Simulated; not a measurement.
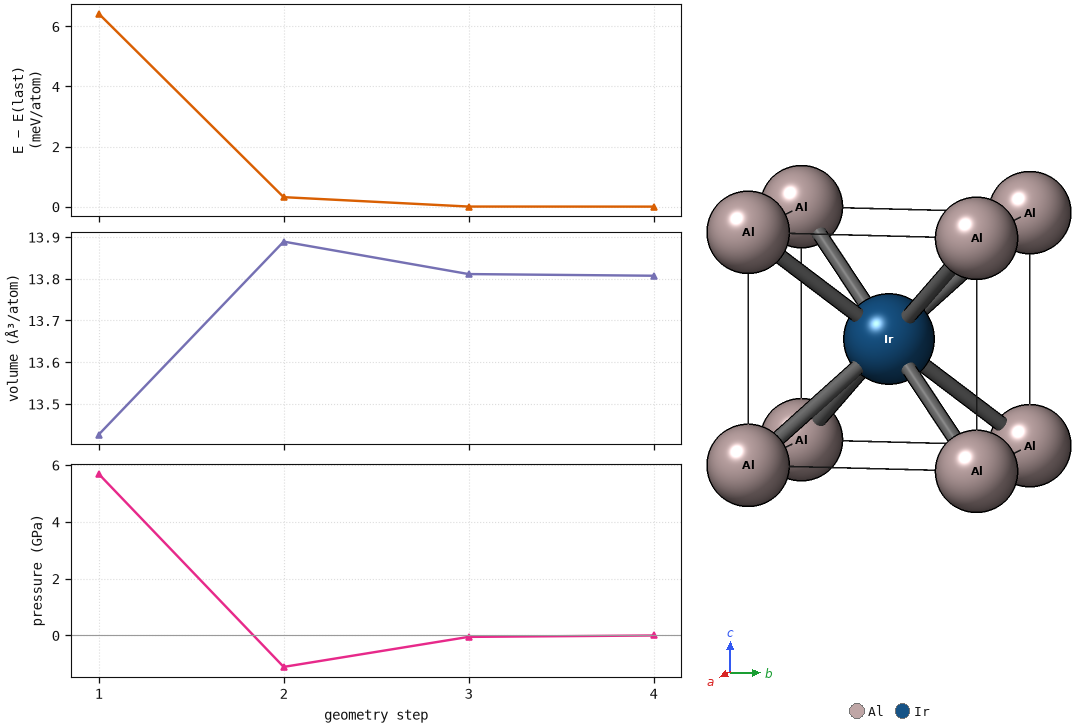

Beside the plot: the structure at the start.

History of a geometry optimisation. Atoms and cell relax. A closing SCF on a freshly chosen basis isn't drawn.

```
crystal:
  lattice:
    - [2.99455485, 0.0, 0.0]
    - [0.0, 2.99455485, 0.0]
    - [0.0, 0.0, 2.99455485]
  atoms:
    - { symbol: Al, position: [0.0, 0.0, 0.0] }
    - { symbol: Ir, position: [0.5, 0.5, 0.5] }
basis:
  ecutwfc: 420
kpoints:
  mp_grid: { grid: [14, 14, 14] }
hamiltonian:
  xc: pbe
  hubbard: { sites: [{ species: Ir, l: d, u_eff: 20.0 }] }
scf:
  occupations: { method: gaussian, width: 0.1 }
  max_iter: 60
output:
  forces: true
  eigenvalues: true
  stress: true
relax:
  adjacent_minimum: "off"
  f_tol: 0.005
  max_steps: 80
  cell: { stress_tol: 0.05 }
```

Command:
```bash
dft run input.yaml --threads 2 --pin off --max-ram 5120MiB --backend cpu --events-out ev --progress --plain --runs-dir out
```

### How did it end, and what did it gain?

The optimisation met its thresholds at geometry 4, counting the start as the first. The energy fell by about 6.4 meV/atom from the first step to the last. All forces vanish by symmetry, so only the cell moves.

### What happens to the cell?

The volume grows from 13.43 to 13.81 Å³ per atom (+2.8 %), overshooting to 13.89 at step 2, as the pressure goes from 5.7 GPa to about 0 GPa. The start was compressed.

### Is anything amiss with this input?

Yes: an enormous or negative U (hamiltonian.hubbard set to {"sites": [{"species": "Ir", "l": "d", "u_eff": 20.0}]}).

Time and hardware: the run behind this (2 atoms in its input) took 11 s of wall time on 2 threads of Intel Xeon Platinum 8559C (Emerald Rapids), with a peak memory of 0.47 GiB. The host was shared with other jobs. The program was a development build.
